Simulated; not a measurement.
**AsH2+ (singlet): one geometry, many settings at angle H2–As1–H3 = 141.8°**

Aim: run AsH2+ (singlet) at one geometry under a spread of methods and options, and see what each costs and gives.

Method: the settings change from run to run; program: unnamed code, Gaussian basis.

11 further runs of the same task are left out: 8 that didn't finish, 3 set aside as unsound or not needed.

### 1 The geometry

The geometry derives from a PBE0/def2-TZVP stationary point (not a proven minimum). One angle is set to the value named; bond lengths are kept. No spin-orbit coupling is included. The filled d shell of As may be among the frozen orbitals whatever the setting's name suggests; the logs give the count.

3 atoms, charge 1, spin multiplicity 1.

Atoms are counted from 1 here; the program's logs count them from 0.

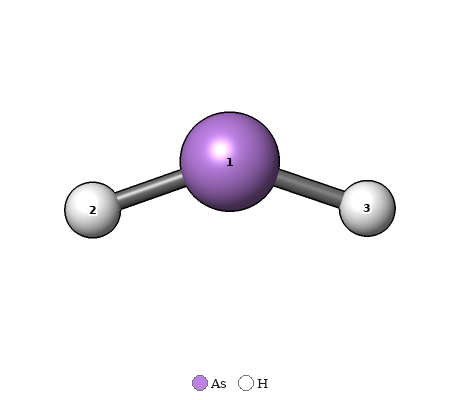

The structure; arsenic purple, hydrogen white; atoms are numbered from 1 in the order of the file.

### 2 HF/def2-TZVP

File in.yaml:

```yaml
crystal:
  periodic: [false, false, false]
  atoms:
    - {symbol: As, position_ang: [0.000000, -0.013117, 0.000000]}
    - {symbol: H, position_ang: [0.000000, 0.487511, -1.445723]}
    - {symbol: H, position_ang: [0.000000, 0.487508, 1.445724]}
basis:
  gaussian: {orbitals: def2-TZVP}
total_charge: 1
magnetization: {spin_polarized: true, initial_magnetization: 0}
hamiltonian: {xc: hf}
scf: {lower_state_search: full}
output: {forces: true, orbitals: {seedname: orbitals}}
```

Command:

```console
$ dft run in.yaml --threads 1 --pin off --events-out ev --progress --plain --max-ram 2393MiB
```

Log:

```text
Functional definition: HF
  name "HF"
  cite "Fock, Z. Phys. 61, 126 (1930) doi:10.1007/BF01340294"
  parent pbe
  exchange = exact_x
  correlation = 0
422 factors; integrals over basis functions are off by at most 9.9e-4 eV
mean field evaluation 1: about -60815.9337 eV, gradient 6.8e0 eV
mean field evaluation 2: about -60815.9336 eV, gradient 6.8e0 eV
mean field evaluation 4: about -60816.2230 eV, gradient 9.2e-1 eV
mean field evaluation 8: about -60816.2279 eV, gradient 1.0e-3 eV
mean field evaluation 16: about -60816.9188 eV, gradient 3.9e-5 eV
mean field evaluation 32: about -60816.7436 eV, gradient 4.8e-1 eV
mean field evaluation 64: about -60816.6547 eV, gradient 6.4e-2 eV
mean field evaluation 96: about -60816.6544 eV, gradient 1.5e-1 eV
mean field -60816.91876398 eV, -2234.9805413882 hartree, gradient 1.7e-5 eV, S^2 0.868532; 7 other end points of the search recorded, 0 dependent functions left out
the calculation of the forces begins
reference -60816.91876398 eV, -2234.9805413882 hartree; 17, 17 occupied and 43, 43 virtual orbitals, 422 factors
Total energy: -60816.91876398 eV, -2234.9805413882 hartree
Atom 0 at     0.000000    -0.013117     0.000000 Å, force    -0.000004    -2.222425    -0.000002 eV/Å
Atom 1 at     0.000000     0.487511    -1.445723 Å, force     0.000002     1.111211     0.970338 eV/Å
Atom 2 at     0.000000     0.487508     1.445724 Å, force     0.000002     1.111213    -0.970336 eV/Å
Dipole moment:     0.000000     0.210209     0.000000 e Å
```

It took 1.8 s on 1 thread of Arm Neoverse V1, shared host.

From the report: ⟨S²⟩ of the determinant 0.869 (pure singlet: 0.00). The determinant is far from a pure spin state, so its energy mixes those of several spin states (harmless only where they are near-degenerate, as at dissociation).

### 3 CISD/def2-SVP

File in.yaml:

```yaml
crystal:
  periodic: [false, false, false]
  atoms:
    - {symbol: As, position_ang: [0.000000, -0.013117, 0.000000]}
    - {symbol: H, position_ang: [0.000000, 0.487511, -1.445723]}
    - {symbol: H, position_ang: [0.000000, 0.487508, 1.445724]}
basis:
  gaussian: {orbitals: def2-SVP}
total_charge: 1
correlation: {active_space: {ras: {orbitals: [3, 0, 25], electrons: 6, max_holes: 2, max_particles: 2}, fixed_orbitals: true}}
output: {forces: true}
```

The command is unchanged.

Log:

```text
Functional definition: HF
  name "HF"
  cite "Fock, Z. Phys. 61, 126 (1930) doi:10.1007/BF01340294"
  parent pbe
  exchange = exact_x
  correlation = 0
418 factors; integrals over basis functions are off by at most 1.1e-3 eV
mean field evaluation 1: about -60808.3500 eV, gradient 8.6e0 eV
mean field evaluation 2: about -60808.3541 eV, gradient 8.6e0 eV
mean field evaluation 4: about -60808.5937 eV, gradient 9.9e-1 eV
mean field evaluation 8: about -60808.5976 eV, gradient 4.5e-4 eV
mean field -60808.59762673 eV, -2234.6747452345 hartree, gradient 1.7e-6 eV, S^2 0.000000; 0 other end points of the search recorded, 0 dependent functions left out
reference -60808.59762673 eV, -2234.6747452345 hartree; 17, 17 occupied and 25, 25 virtual orbitals, 418 factors
state -60811.72068518 eV, -2234.7895155157 hartree
the calculation of the forces begins
Total energy: -60811.72068518 eV, -2234.7895155157 hartree
Atom 0 at     0.000000    -0.013117     0.000000 Å, force    -0.000000    -3.963024    -0.000004 eV/Å
Atom 1 at     0.000000     0.487511    -1.445723 Å, force     0.000000     1.981511     0.638163 eV/Å
Atom 2 at     0.000000     0.487508     1.445724 Å, force    -0.000000     1.981513    -0.638159 eV/Å
Dipole moment:    -0.000000     0.303362     0.000000 e Å
```

Wall time 0.93 s (1 thread of Arm Neoverse V1, shared host).

From the report: 2,148 determinants.

### 4 HF/cc-pVDZ

File in.yaml:

```yaml
crystal:
  periodic: [false, false, false]
  atoms:
    - {symbol: As, position_ang: [0.000000, -0.013117, 0.000000]}
    - {symbol: H, position_ang: [0.000000, 0.487511, -1.445723]}
    - {symbol: H, position_ang: [0.000000, 0.487508, 1.445724]}
basis:
  gaussian: {orbitals: cc-pVDZ}
total_charge: 1
magnetization: {spin_polarized: false}
hamiltonian: {xc: hf}
scf: {lower_state_search: light}
output: {orbitals: {seedname: orbitals}}
```

Launched as before.

Log:

```text
Functional definition: HF
  name "HF"
  cite "Fock, Z. Phys. 61, 126 (1930) doi:10.1007/BF01340294"
  parent pbe
  exchange = exact_x
  correlation = 0
417 factors; integrals over basis functions are off by at most 8.3e-4 eV
mean field evaluation 1: about -60815.1305 eV, gradient 7.5e0 eV
mean field evaluation 2: about -60815.1302 eV, gradient 7.5e0 eV
mean field evaluation 4: about -60815.3620 eV, gradient 3.7e-1 eV
mean field evaluation 8: about -60815.3629 eV, gradient 2.3e-5 eV
mean field -60815.36285421 eV, -2234.9233627587 hartree, gradient 2.6e-5 eV, S^2 0.000000; 0 other end points of the search recorded, 0 dependent functions left out
reference -60815.36285421 eV, -2234.9233627587 hartree; 17, 17 occupied and 20, 20 virtual orbitals, 417 factors
Total energy: -60815.36285421 eV, -2234.9233627587 hartree
```

Wall time 0.3 s (1 thread of Arm Neoverse V1, shared host).

### 5 CCSD(T) on UHF/cc-pVDZ

in.yaml: that of step 4 with these lines changed.

```diff
@@ -9,5 +9,3 @@
 total_charge: 1
-magnetization: {spin_polarized: false}
-hamiltonian: {xc: hf}
-scf: {lower_state_search: light}
-output: {orbitals: {seedname: orbitals}}
+magnetization: {spin_polarized: true, initial_magnetization: 0}
+correlation: {method: ccsd_t, electrons: outside_noble_gas, diis_vectors: 4}
```

Same command.

Log:

```text
Functional definition: HF
  name "HF"
  cite "Fock, Z. Phys. 61, 126 (1930) doi:10.1007/BF01340294"
  parent pbe
  exchange = exact_x
  correlation = 0
417 factors; integrals over basis functions are off by at most 8.3e-4 eV
mean field evaluation 1: about -60815.1305 eV, gradient 5.3e0 eV
mean field evaluation 2: about -60815.1302 eV, gradient 5.3e0 eV
mean field evaluation 4: about -60815.3618 eV, gradient 2.6e-1 eV
mean field evaluation 8: about -60815.3629 eV, gradient 2.0e-6 eV
mean field evaluation 16: about -60816.0380 eV, gradient 4.4e-5 eV
mean field evaluation 32: about -60815.1305 eV, gradient 5.3e0 eV
mean field evaluation 64: about -60815.3629 eV, gradient 1.1e-5 eV
mean field evaluation 96: about -60816.0380 eV, gradient 9.7e-7 eV
mean field evaluation 128: about -60814.8831 eV, gradient 2.8e0 eV
mean field evaluation 160: about -60812.9624 eV, gradient 1.9e-3 eV
mean field evaluation 192: about -60815.7804 eV, gradient 3.2e-3 eV
mean field evaluation 224: about -60815.3628 eV, gradient 1.4e-2 eV
mean field -60816.03798547 eV, -2234.9481733748 hartree, gradient 9.7e-7 eV, S^2 0.863527; 11 other end points of the search recorded, 0 dependent functions left out
determinant -60816.03798547 eV, -2234.9481733748 hartree, with singles and doubles -60818.81764508 eV, -2235.0503239816 hartree
determinant -60815.78044589 eV, -2234.9387089699 hartree, with singles and doubles -60818.63880610 eV, -2235.0437517703 hartree
determinant -60816.03798547 eV, -2234.9481733748 hartree, with singles and doubles -60818.83268611 eV, -2235.0508767289 hartree
determinant -60815.78044589 eV, -2234.9387089699 hartree, with singles and doubles -60818.66090061 eV, -2235.0445637283 hartree
determinant -60815.36285421 eV, -2234.9233627587 hartree, with singles and doubles -60818.60596782 eV, -2235.0425449855 hartree
determinant -60812.96240569 eV, -2234.8351479026 hartree, with singles and doubles -60815.91977184 eV, -2234.9438291043 hartree
14 core orbitals not correlated: weight in the atoms' cores, before any rotation towards them, 1.000 or more for the frozen orbitals, at most 0.000 for the correlated occupied ones
reference -60816.03798547 eV, -2234.9481733748 hartree; 3, 3 occupied and 20, 20 virtual orbitals, 417 factors
second order -2.09175776 eV of doubles, -0.00000000 eV of singles
cycle   1  -2.79469966 eV  change    9.8e-7 eV  update   2.0e-6
perturbative correction -0.09561029 eV, -0.0035136135 hartree
WARN: the results are in doubt because among natural orbitals full CI differs from the method by +0.251 eV
Total energy: -60818.92829542 eV, -2235.0543903066 hartree
In doubt: among natural orbitals full CI differs from the method by +0.251 eV
```

It took 2.5 s on 1 thread of Arm Neoverse V1, shared host.

From the report: ⟨S²⟩ of the determinant 0.864 (pure singlet: 0.00); correlation -2.8903 eV; T1 0.017; largest double amplitude 0.20. The determinant is far from a pure spin state, so its energy mixes those of several spin states (harmless only where they are near-degenerate, as at dissociation). The program marks this result as in doubt; its last lines say why.

### 6 CCSD(T)/cc-pVDZ

in.yaml: that of step 5 with these lines changed.

```diff
@@ -9,3 +9,5 @@
 total_charge: 1
-magnetization: {spin_polarized: true, initial_magnetization: 0}
-correlation: {method: ccsd_t, electrons: outside_noble_gas, diis_vectors: 4}
+magnetization: {spin_polarized: false}
+hamiltonian: {xc: {name: B3LYP}}
+correlation: {method: ccsd_t, electrons: outside_noble_gas}
+scf: {lower_state_search: off}
```

Same command.

Log:

```text
Functional definition: B3LYP
  name "B3LYP"
  cite "Stephens, Devlin, Chabalowski & Frisch, J. Phys. Chem. 98, 11623 (1994) doi:10.1021/j100096a001"
  cite "Becke, Phys. Rev. A 38, 3098 (1988) doi:10.1103/PhysRevA.38.3098"
  cite "Lee, Yang & Parr, Phys. Rev. B 37, 785 (1988) doi:10.1103/PhysRevB.37.785"
  cite "Vosko, Wilk & Nusair, Can. J. Phys. 58, 1200 (1980) doi:10.1139/p80-159"
  parameter a0 = 0.2
  parameter ax = 0.72
  parameter ac = 0.81
  exchange = (1 - a0 - ax)*slater_x + ax*b88_x + a0*exact_x
  correlation = (1 - ac)*vwn_rpa_c + ac*lyp_c
these checks for a lower state are left out or cut short: stability, starts, cluster_reference, orbital_swaps, neighbouring_geometries, increment
417 factors; integrals over basis functions are off by at most 8.3e-4 eV
mean field evaluation 1: about -60861.9334 eV, gradient 8.9e0 eV
mean field evaluation 2: about -60861.9482 eV, gradient 8.9e0 eV
mean field evaluation 4: about -60862.2608 eV, gradient 6.7e-1 eV
mean field evaluation 8: about -60862.2617 eV, gradient 6.9e-4 eV
mean field -60862.26165537 eV, -2236.6468619121 hartree, gradient 1.1e-6 eV, S^2 0.000000; 0 other end points of the search recorded, 0 dependent functions left out
14 core orbitals not correlated: weight in the atoms' cores, before any rotation towards them, 1.000 or more for the frozen orbitals, at most 0.000 for the correlated occupied ones
reference -60815.05002545 eV, -2234.9118665139 hartree; 3, 3 occupied and 20, 20 virtual orbitals, 417 factors
second order -2.57253407 eV of doubles, -0.13381920 eV of singles
cycle   1  -3.16448738 eV  change   -4.6e-1 eV  update   5.9e-2
cycle   2  -3.37574327 eV  change   -2.1e-1 eV  update   2.9e-2
cycle   3  -3.39640374 eV  change   -2.1e-2 eV  update   1.4e-2
cycle   4  -3.40632458 eV  change   -9.9e-3 eV  update   8.0e-3
cycle   5  -3.40859195 eV  change   -2.3e-3 eV  update   3.6e-3
cycle   6  -3.40924133 eV  change   -6.5e-4 eV  update   1.1e-3
cycle   7  -3.40959067 eV  change   -3.5e-4 eV  update   4.2e-4
cycle   8  -3.40942457 eV  change    1.7e-4 eV  update   1.8e-4
cycle   9  -3.40941404 eV  change    1.1e-5 eV  update   6.1e-5
cycle  10  -3.40943242 eV  change   -1.8e-5 eV  update   1.1e-5
cycle  11  -3.40943191 eV  change    5.1e-7 eV  update   3.7e-6
perturbative correction -0.07920484 eV, -0.0029107243 hartree
Total energy: -60818.53866221 eV, -2235.0400715501 hartree
Checks for a lower state left out: stability, starts, cluster_reference, orbital_swaps, neighbouring_geometries, increment
```

It took 0.6 s on 1 thread of Arm Neoverse V1, shared host.

From the report: correlation -3.4886 eV; T1 0.015; largest double amplitude 0.16. The orbitals are Kohn-Sham ones, so correlation energy and T1 don't compare with those on Hartree-Fock orbitals.

[end of part 1 of 2]
